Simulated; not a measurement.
# Run report: MgO2, geometry relaxation (part 1 of 3)

MgO2 (Pa-3, 12 atoms in the cell), computed with DFT, PBE, plane waves, PAW, no spin polarisation.

The structure derives from a Materials Project entry.

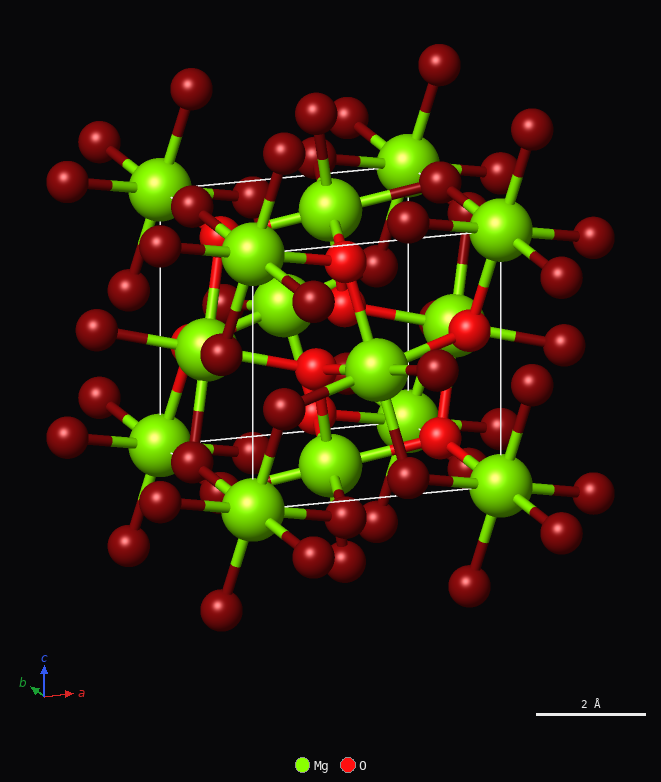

Figure 1. The starting structure (ball-and-stick view of the cell of the calculation, seen slightly off an axis; neighbours outside the cell are drawn fainter).

Input:
```yaml
crystal:
  lattice:
    - [4.8850718074, 0.0, 0.0]
    - [0.0, 4.8850718074, 0.0]
    - [0.0, 0.0, 4.8850718074]
  atoms:
    - { symbol: Mg, position: [0.0, 0.5, 0.5] }
    - { symbol: Mg, position: [0.5, 0.5, 0.0] }
    - { symbol: Mg, position: [0.5, 0.0, 0.5] }
    - { symbol: Mg, position: [0.0, 0.0, 0.0] }
    - { symbol: O, position: [0.4079544935, 0.0920455065, 0.9079544935] }
    - { symbol: O, position: [0.0920455065, 0.9079544935, 0.4079544935] }
    - { symbol: O, position: [0.9079544935, 0.4079544935, 0.0920455065] }
    - { symbol: O, position: [0.5920455065, 0.5920455065, 0.5920455065] }
    - { symbol: O, position: [0.4079544935, 0.4079544935, 0.4079544935] }
    - { symbol: O, position: [0.0920455065, 0.5920455065, 0.9079544935] }
    - { symbol: O, position: [0.9079544935, 0.0920455065, 0.5920455065] }
    - { symbol: O, position: [0.5920455065, 0.9079544935, 0.0920455065] }
basis:
  ecutwfc: 240.0
kpoints:
  mp_grid: { grid: [6, 6, 6] }
hamiltonian:
  xc: pbe
scf:
  occupations: { method: gaussian, width: 0.02 }
output:
  forces: true
  stress: true
  eigenvalues: true
relax:
  adjacent_minimum: "off"
  f_tol: 0.005
  max_steps: 80
  cell: { stress_tol: 0.05 }
```

Run as:
```bash
dft run input.yaml --threads 1 --pin off --max-ram 2560MiB --backend cpu --events-out ev --progress --plain --runs-dir out
```

Log:
```
Warning: basis.ecutwfc = 240 eV is below the records' recommended 420 eV, and the density's cutoff is lower with it unless basis.ecutrho_ratio is high enough to keep the records' density cutoff: compare with a run at a higher cutoff
Engine: dft, x86_64-unknown-linux-gnu
Pseudopotentials: kind: paw
Pseudopotential: Mg, paw, valence charge 10, recommended cutoff 420 eV (normal), Mg.paw
Pseudopotential: O, paw, valence charge 6, recommended cutoff 420 eV (normal), O.paw
Functional definition: PBE
  parameter kappa = 0.804
  parameter beta = 0.06672455060314922
  exchange = pbe_x(kappa = kappa, mu = beta*pi^2/3)
  correlation = pbe_c(beta = beta)
Crystal: 12 atoms, lattice volume = 116.577 Å³
Basis set: ecut = 240 eV, 1021 PW (Γ), exchange–correlation on 50×50×50 points (8 copies of the dense FFT grid, shifted against one another)
Bands: 56, of which v1, the nominal top of the filled ones, is band 44 counted from 1 (43 counted from 0)
Symmetry: 24 space group operations
Space group: Pa-3 (ITA 205), of the structure as read, at distance tolerance 4.9e-5 Å
k-points: 24 of 216
Non-local potential: Mg, projectors of the file, l = 0: 3, l = 1: 2, l = 2: 1
Non-local potential: O, projectors of the file, l = 0: 2, l = 1: 2, l = 2: 1
PAW form: soft (Blöchl's): semilocal exchange-correlation on the pseudo side does not see the compensation charge
PAW one-centre angular grid: Mg, 110 points (default); XC on 64 Gauss nodes
PAW one-centre angular grid: O, 110 points (default); XC on 64 Gauss nodes
Initial density: superposition of atomic densities (neutral atoms: chi_scale 0, normalization atom), corrected by the library's trained network
Initial wavefunctions: pseudopotential atomic-orbital guess
Functional: x = pbe(κ = 0.804, μ = 0.2195149727645171), c = pbe(β = 0.06672455060314922)
SCF iter   1: F=—  HF=-12215.675222 eV  |F-HF|=—  |Δ(HF+E_count)|=         —  Δρ=7.35e-2  dr2=2.08e0  ethr=1.77e-3  ⟨swp⟩=6.9  Hψ=5533  notcnv=0  defer=2
preconditioner: auto → Resta (q_TF=auto, 2.603 Å⁻¹)  ε∞=3.8  [insulator: Δε(μ)=3.385 eV  Ē_g=15.422 eV  σ=0.020 eV  W_gap=1.00  n_scr=32 (ndim 8)  ℏωp=25.7 eV  f_vac=0.003  D(μ)=0.00/eV (n_scr^D=0)  ε∞_Penn≈3.8]
SCF iter   2: F=—  HF=-12215.059704 eV  |F-HF|=—  |Δ(HF+E_count)|=   6.16e-1  Δρ=2.85e-2  dr2=2.11e-1  ethr=1.77e-3  ⟨swp⟩=2.0  Hψ=2115  notcnv=0  defer=188
SCF iter   3: F=—  HF=-12215.061102 eV  |F-HF|=—  |Δ(HF+E_count)|=   1.40e-3  Δρ=5.61e-3  dr2=1.06e-2  ethr=2.40e-4  ⟨swp⟩=2.0  Hψ=1928  notcnv=0  defer=188
SCF iter   4: F=—  HF=-12215.067154 eV  |F-HF|=—  |Δ(HF+E_count)|=   6.05e-3  Δρ=4.21e-4  dr2=4.44e-5  ethr=1.21e-5  ⟨swp⟩=2.0  Hψ=1734  notcnv=0  defer=188
SCF iter   5: F=—  HF=-12215.067211 eV  |F-HF|=—  |Δ(HF+E_count)|=   5.74e-5  Δρ=5.86e-5  dr2=1.57e-6  ethr=5.05e-8  ⟨swp⟩=2.0  Hψ=2332  notcnv=0  defer=188
SCF iter   6: F=—  HF=-12215.067212 eV  |F-HF|=—  |Δ(HF+E_count)|=   1.31e-6  Δρ=1.21e-5  dr2=1.49e-7  ethr=1.14e-10  ⟨swp⟩=11.1  Hψ=6228  notcnv=0
SCF iter   7: F=-12215.067213 eV  HF=-12215.067213 eV  |F-HF|=8.41e-9  |Δ(HF+E_count)|=   1.47e-7  Δρ=3.48e-6  dr2=1.31e-8  ethr=1.14e-10  ⟨swp⟩=3.4  Hψ=3812  notcnv=0
SCF 1 converged in 7 iterations: F = -12215.067213 eV  dr2 = 1.31e-8
  greatest PAW one-centre occupation: 1.004 electrons in one spin orbital (limit 2), on the Mg atom at site 3 (counted from 0), in its partial waves of l = 1
relax step   1: F+E_penalty+E_count = -12215.06721252 eV  Δ(F+E_penalty+E_count) = +0.000e0 eV  max|allowed force component| = 3.551e-2 eV/Å  Δτ_max = 0.0000 Å  P = -0.358 GPa  Ω = 116.577 Å³  (7 SCF iters, dr2 threshold 1.00e-7 eV, accepted)
Crystal: 12 atoms, lattice volume = 116.468 Å³
Initial density: handed on by an earlier stage of this run
Initial wavefunctions: those handed on with the density
iter 1 solved again at ethr=1.09e-7 eV; its pass at ethr=3.10e-3 eV (dr2=9.60e-5 eV) is discarded
SCF iter   1: F=—  HF=-12215.147240 eV  |F-HF|=—  |Δ(HF+E_count)|=         —  Δρ=4.72e-4  dr2=9.21e-5  ethr=1.09e-7  ⟨swp⟩=2.0  Hψ=3808  notcnv=0
preconditioner: auto → Resta (q_TF=auto, 2.604 Å⁻¹)  ε∞=3.7  [insulator: Δε(μ)=3.370 eV  Ē_g=15.537 eV  σ=0.020 eV  W_gap=1.00  n_scr=32 (ndim 8)  ℏωp=25.7 eV  f_vac=0.002  D(μ)=0.00/eV (n_scr^D=0)  ε∞_Penn≈3.7]
SCF iter   2: F=—  HF=-12215.147256 eV  |F-HF|=—  |Δ(HF+E_count)|=   1.56e-5  Δρ=2.00e-4  dr2=1.39e-5  ethr=1.05e-7  ⟨swp⟩=2.0  Hψ=1708  notcnv=0
SCF iter   3: F=—  HF=-12215.147256 eV  |F-HF|=—  |Δ(HF+E_count)|=   4.75e-7  Δρ=3.50e-5  dr2=4.97e-7  ethr=1.58e-8  ⟨swp⟩=2.0  Hψ=2016  notcnv=0
iter 4 did not close the SCF: its close was put off for the readings that it lacked (scf_convergence_deferred on its scf_iter line)
SCF iter   4: F=-12215.147256 eV  HF=-12215.147256 eV  |F-HF|=6.20e-9  |Δ(HF+E_count)|=   2.84e-7  Δρ=3.82e-6  dr2=1.50e-8  ethr=5.65e-10  ⟨swp⟩=2.1  Hψ=1767  notcnv=0
iter 5 did not close the SCF: its close was put off for the readings that it lacked (scf_convergence_deferred on its scf_iter line)
SCF iter   5: F=-12215.147256 eV  HF=-12215.147256 eV  |F-HF|=1.00e-10  |Δ(HF+E_count)|=   7.09e-9  Δρ=9.19e-7  dr2=7.79e-10  ethr=1.71e-11  ⟨swp⟩=2.3  Hψ=2142  notcnv=0
SCF iter   6: F=-12215.147256 eV  HF=-12215.147256 eV  |F-HF|=2.73e-11  |Δ(HF+E_count)|=  1.26e-10  Δρ=2.18e-7  dr2=3.75e-11  ethr=1.00e-12  ⟨swp⟩=1.0  Hψ=3620  notcnv=0
SCF 2 converged in 6 iterations: F = -12215.147256 eV  dr2 = 3.75e-11
relax step   2: F+E_penalty+E_count = -12215.14725582 eV  Δ(F+E_penalty+E_count) = -8.004e-2 eV  max|allowed force component| = 1.581e-2 eV/Å  Δτ_max = 0.0006 Å  P = +0.151 GPa  Ω = 116.468 Å³  energy of the carried Pulay correction = +7.976e-2 eV  (6 SCF iters, dr2 threshold 3.20e-7 eV, accepted)
Crystal: 12 atoms, lattice volume = 116.494 Å³
iter 1 solved again at ethr=8.20e-9 eV; its pass at ethr=3.10e-3 eV (dr2=7.21e-6 eV) is discarded
SCF iter   1: F=—  HF=-12215.127813 eV  |F-HF|=—  |Δ(HF+E_count)|=         —  Δρ=1.98e-4  dr2=7.40e-6  ethr=8.20e-9  ⟨swp⟩=1.7  Hψ=3764  notcnv=0
preconditioner: auto → Resta (q_TF=auto, 2.604 Å⁻¹)  ε∞=3.7  [insulator: Δε(μ)=3.373 eV  Ē_g=15.537 eV  σ=0.020 eV  W_gap=1.00  n_scr=32 (ndim 8)  ℏωp=25.7 eV  f_vac=0.003  D(μ)=0.00/eV (n_scr^D=0)  ε∞_Penn≈3.7]
SCF iter   2: F=—  HF=-12215.127854 eV  |F-HF|=—  |Δ(HF+E_count)|=   4.06e-5  Δρ=1.01e-4  dr2=1.73e-6  ethr=8.20e-9  ⟨swp⟩=1.0  Hψ=1344  notcnv=0
iter 3 did not close the SCF: its close was put off for the readings that it lacked (scf_convergence_deferred on its scf_iter line)
SCF iter   3: F=-12215.127855 eV  HF=-12215.127855 eV  |F-HF|=1.03e-8  |Δ(HF+E_count)|=   1.39e-6  Δρ=8.23e-6  dr2=2.61e-8  ethr=1.97e-9  ⟨swp⟩=2.2  Hψ=2021  notcnv=0
iter 4 did not close the SCF: its close was put off for the readings that it lacked (scf_convergence_deferred on its scf_iter line)
SCF iter   4: F=-12215.127855 eV  HF=-12215.127855 eV  |F-HF|=1.10e-9  |Δ(HF+E_count)|=   1.10e-8  Δρ=1.36e-6  dr2=1.58e-9  ethr=2.96e-11  ⟨swp⟩=2.0  Hψ=2281  notcnv=0
iter 5 did not close the SCF: its close was put off for the readings that it lacked (scf_convergence_deferred on its scf_iter line)
SCF iter   5: F=-12215.127855 eV  HF=-12215.127855 eV  |F-HF|=5.46e-11  |Δ(HF+E_count)|=   1.18e-9  Δρ=3.50e-7  dr2=1.41e-10  ethr=1.79e-12  ⟨swp⟩=2.1  Hψ=1814  notcnv=0
SCF iter   6: F=-12215.127855 eV  HF=-12215.127855 eV  |F-HF|=1.82e-12  |Δ(HF+E_count)|=  8.55e-11  Δρ=7.26e-8  dr2=3.37e-12  ethr=1.00e-12  ⟨swp⟩=1.0  Hψ=2784  notcnv=0
SCF 3 converged in 6 iterations: F = -12215.127855 eV  dr2 = 3.37e-12
  greatest PAW one-centre occupation: 1.004 electrons in one spin orbital (limit 2), on the Mg atom at site 0 (counted from 0), in its partial waves of l = 1
relax step   3: F+E_penalty+E_count = -12215.12785539 eV  Δ(F+E_penalty+E_count) = +1.940e-2 eV  max|allowed force component| = 3.018e-3 eV/Å  Δτ_max = 0.0004 Å  P = +0.037 GPa  Ω = 116.494 Å³  energy of the carried Pulay correction = +6.029e-2 eV  (6 SCF iters, dr2 threshold 5.71e-8 eV, accepted)
Initial wavefunctions: pseudopotential atomic-orbital guess (no wavefunctions were taken with the density)
iter 1 solved again at ethr=1.76e-9 eV; its pass at ethr=3.10e-3 eV (dr2=1.55e-6 eV) is discarded
SCF iter   1: F=—  HF=-12215.127818 eV  |F-HF|=—  |Δ(HF+E_count)|=         —  Δρ=7.11e-7  dr2=1.48e-10  ethr=1.76e-9  ⟨swp⟩=3.1  Hψ=9340  notcnv=0
iter 2 did not close the SCF: its close was put off for the readings that it lacked (scf_convergence_deferred on its scf_iter line)
SCF iter   2: F=-12215.127855 eV  HF=-12215.127855 eV  |F-HF|=3.64e-12  |Δ(HF+E_count)|=   3.75e-5  Δρ=3.30e-7  dr2=2.89e-11  ethr=1.00e-12  ⟨swp⟩=2.0  Hψ=2400  notcnv=0
iter 3 did not close the SCF: its close was put off for the readings that it lacked (scf_convergence_deferred on its scf_iter line)
SCF iter   3: F=-12215.127855 eV  HF=-12215.127855 eV  |F-HF|=0.00e0  |Δ(HF+E_count)|=  1.82e-12  Δρ=2.21e-7  dr2=1.34e-11  ethr=1.00e-12  ⟨swp⟩=1.0  Hψ=1344  notcnv=0
iter 4 did not close the SCF: its close was put off for the readings that it lacked (scf_convergence_deferred on its scf_iter line)
SCF iter   4: F=-12215.127855 eV  HF=-12215.127855 eV  |F-HF|=5.46e-12  |Δ(HF+E_count)|=  3.64e-12  Δρ=6.94e-8  dr2=1.45e-12  ethr=1.00e-12  ⟨swp⟩=1.0  Hψ=1344  notcnv=0
iter 5 did not close the SCF: its close was put off for the readings that it lacked (scf_convergence_deferred on its scf_iter line)
SCF iter   5: F=-12215.127855 eV  HF=-12215.127855 eV  |F-HF|=0.00e0  |Δ(HF+E_count)|=  1.82e-12  Δρ=5.97e-9  dr2=1.65e-14  ethr=1.00e-12  ⟨swp⟩=1.0  Hψ=1344  notcnv=0
SCF iter   6: F=-12215.127855 eV  HF=-12215.127855 eV  |F-HF|=1.82e-12  |Δ(HF+E_count)|=    0.00e0  Δρ=1.60e-9  dr2=1.00e-15  ethr=1.00e-12  ⟨swp⟩=1.3  Hψ=2879  notcnv=0
SCF 4 converged in 6 iterations: F = -12215.127855 eV  dr2 = 1.00e-15
relax step   4: F+E_penalty+E_count = -12215.12785539 eV  Δ(F+E_penalty+E_count) = -3.638e-12 eV  max|allowed force component| = 3.018e-3 eV/Å  Δτ_max = 0.0000 Å  P = -0.262 GPa  Ω = 116.494 Å³  stress off target by 2.62e-1 GPa  SCF on the basis re-selected at this cell (its energy is not comparable with the rows above)  (6 SCF iters)
basis re-selected at this cell: Δ(F+E_penalty+E_count) = -3.638e-12 eV, ΔP = -0.298 GPa vs the last step (what re-selecting the basis moved, of the pressure what is left beyond the Pulay correction that the steps carried, after the strain that the cell walked since its last selection, with what the two solves' SCF thresholds leave and, on support functions, any second-order correction that the steps lacked; it is no measure of the basis error at this ecutwfc). This SCF's stress stands 2.62e-1 GPa from its target on what of the cell is left free (relax.cell.stress_tol is 5.00e-2 GPa) and its largest allowed force component is 3.02e-3 eV/Å (relax.f_tol is 5.00e-3 eV/Å): not within both, so this SCF does not close the relaxation
Crystal: 12 atoms, lattice volume = 116.438 Å³
iter 1 solved again at ethr=1.41e-8 eV; its pass at ethr=3.10e-3 eV (dr2=1.24e-5 eV) is discarded
```

Timing: the PBE cell relaxation behind this (12 atoms in its input) took 89 s of wall time on one thread of AMD EPYC (Zen 3), with a peak memory of 0.37 GiB. The host was shared, so the time is rough. The program was a development build.
